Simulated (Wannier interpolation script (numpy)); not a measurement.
# How YHg turns charge current into spin current

YHg (space group Pm3̄m, No. 221), with a = 3.680 Å. The run is a PBE calculation with spin–orbit coupling in the unnamed code; Wannier functions (4 × 4 × 4 k-points) carry it to the 68 × 68 × 68 points of the sum, with Fermi occupations at 100 K. Here σ^z_xy means spin along z carried along x by a field along y, in units of (ħ/e) S/cm; papers that use ħ/2e print twice the number. In this cubic crystal one number holds for every such set of perpendicular axes, up to the sign.

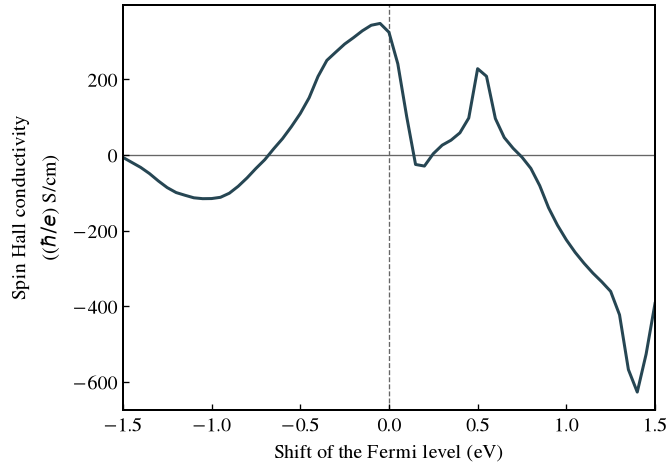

**How large is the spin Hall conductivity at the Fermi level?** 324 (ħ/e) S/cm.

**Where does the curve lie farthest from zero?** At +1.40 eV, where it reaches −627 (ħ/e) S/cm.

**Would a small change of filling matter?** Yes: within ±0.1 eV the value runs from 101 to 347 (ħ/e) S/cm.

Quantum ESPRESSO, with its own potentials, gives 223 (ħ/e) S/cm for the same cell, so the digits say more than the method can. Small kinks in the curve can come from the finite mesh. The shift moves the filling alone; the bands stay those of the pure crystal. Impurity scattering (skew scattering, side jump) isn't included. Whether YHg has this structure at room temperature isn't tested here.

Measured cost: 51 s on 2 threads of Arm Neoverse V1, shared host (Wannier interpolation script, sums over meshes up to 68×68×68, PBE, spin-orbit, YHg, 2 atoms, k-mesh 4×4×4, cutoff 420 eV). The earlier runs whose files it reads are not counted.
